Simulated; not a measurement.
# Sc₃In in the zone of its parent lattice

Sc₃In in the cubic space group Pm3̄m; a = 4.530 Å. The primitive cell is four times as large as that of a simpler lattice with one atom a cell, if the elements that take turns on its sites are counted as one. Each dot is a state; its area is the share of a small-cell state that it holds at that k. Taken from an LDA calculation by the program (a plane-wave cutoff of 420 eV and 8 × 8 × 8 k-points). Zero is the Fermi level. Labels are those of the small cell's zone, taken as ideal.

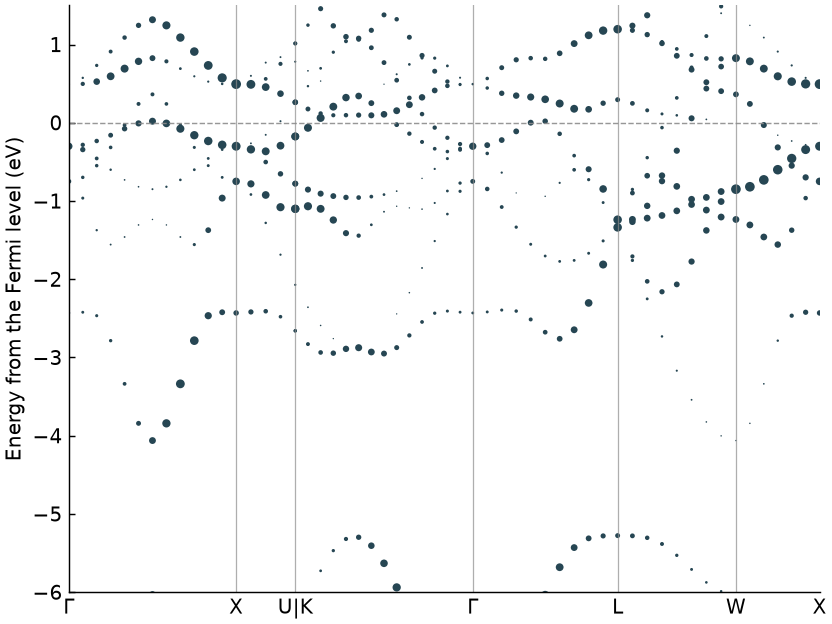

Between −5.0 eV and the Fermi level, 11 % of the weight lies in levels that hold at least 0.8 of a state (levels at one energy counted together), and 57 % in levels under half. Levels that share a state thus hold most of the filled weight in this range. Deeper bands aren't counted, and may be mixed less or more.

At this cell the functional itself gives a pressure of −6 GPa. The run has no spin–orbit coupling, which matters for In. Whether Sc₃In takes this structure at room conditions isn't tested here.

The run (SCF, states at listed k-points, bands and DOS, LDA, Sc3In, 4 atoms, k-mesh 8×8×8, cutoff 420 eV, dense mesh 10×10×10) took 3.8 s on 4 threads of Intel Xeon Platinum 8488C (Sapphire Rapids), shared host.
